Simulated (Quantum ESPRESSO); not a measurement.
# BP: heat capacity C_V against temperature, fitted and tested on a withheld row

System: BP, 1 B and 1 P in the cell, space group F-43m. Cell as run: a = 3.215, b = 3.215, c = 3.215 Å, angles 60.0, 60.0, 60.0°, 2 atoms. From the study “BP (F-43m): from the cell to the phonon bands”.

Method: DFT PBE, scalar-relativistic, plane waves, PseudoDojo norm-conserving pseudopotentials (Quantum ESPRESSO 7.5). Settings shared by all rows: cutoff 84 Ry, 12×12×12 k-mesh, fixed occupations, 4×4×4 q-mesh, acoustic sum rule “simple”, DOS mesh 17×17×17. These are harmonic frequencies at zero temperature: anharmonic shifts and linewidths and thermal expansion are left out.

Harmonic thermodynamic functions per atom, summed over the density of states scaled to three modes an atom; melting is ignored.

Computed values, one withheld:

```csv
temperature (K),heat capacity C_V (J/mol-atom/K)
0,0.00
50,0.38
100,2.98
200,9.62
300,14.82
400,18.12
500,20.15
600,21.43
700,?
800,22.85
900,23.26
1000,23.57
```

Q: Choose a law, fit it, and give the withheld heat capacity C_V (temperature = 700 K).

**Law.** At high temperature the harmonic heat capacity approaches 3R as C_V = 3R (1 − Θ²/20T²), a straight line in 1/T², with Θ the second-moment Debye temperature. Only rows above 0.85 × 3R are used. In symbols, C_V = c0 + c1 (10⁴/T²), with heat capacity C_V in J/mol-atom/K.

**Fit.** Least squares on 4 rows: the means are 0.0164372 for 10⁴/T² and 22.7775 for the value; the sums about the means are Sxx = 1.8745e-4 and Sxy = -0.0224161. So c1 = Sxy/Sxx = -119.585 and c0 = 22.7775 − c1 × 0.0164372 = 24.7432.

```csv
temperature (K),10⁴/T²,computed,fit,computed − fit
600,0.027778,21.43,21.421,0.009
800,0.015625,22.85,22.875,-0.025
900,0.012346,23.26,23.267,-0.007
1000,0.01,23.57,23.547,0.023
```

The intercept, 24.74, stands against 3R = 24.94 J/(mol K). From the slope, Θ = √(−20 × 10⁴ c1 / c0) = 983 K. The 1/T⁴ term that the line leaves out flattens the slope, so this Θ is somewhat low.

**Prediction.** At temperature = 700 K, 10⁴/T² = 0.020408, so the law predicts 22.303 J/mol-atom/K. The computed value is 22.27 J/mol-atom/K, 0.033 below the prediction (0.1 % of it). The row lies between fitted rows, so this is an interpolation. The miss is 1.9 times the rms residual of the fit, 0.018.

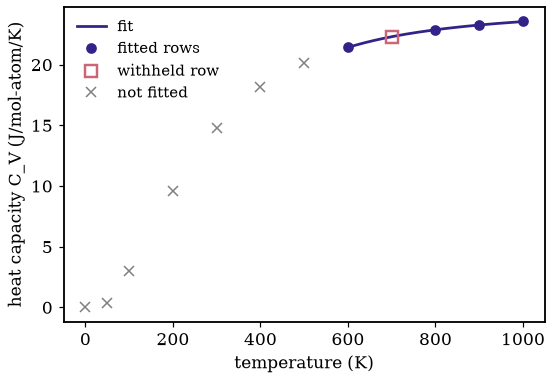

The rows, the fitted law and the withheld row.

Wall times in the study that this comes from, which may hold more runs than are used here (PBE, BP, 2 atoms, k-mesh 12×12×12, cutoff 84 Ry), on shared hosts:

| program | run | q-mesh | hardware | wall time |
| --- | --- | --- | --- | --- |
| Quantum ESPRESSO's pw.x | SCF | – | 4 MPI ranks of AMD EPYC 9R14 (Zen 4) | 4 s |
| Quantum ESPRESSO's ph.x | phonons by linear response | 4×4×4 | 4 MPI ranks of AMD EPYC 9R14 (Zen 4) | 21 min |
| Quantum ESPRESSO's matdyn.x | phonon density of states | 4×4×4 | 1 thread of AMD EPYC 9R14 (Zen 4) | 9 s |

Each time is that of one step. Some steps read the files of earlier runs, which need not all be listed here.

[Host names and launcher messages were left out of these logs when they were recorded.]

[Logs are printed without paths, hosts, clocks, repeated set-up lines and the standing remarks that a program may print on its own settings, such as how far it seeks lower states.]

[Hosts, paths, dates, database ids (printed as entryN), source tags and the programs' standing remarks are cut or masked in the printed files.]
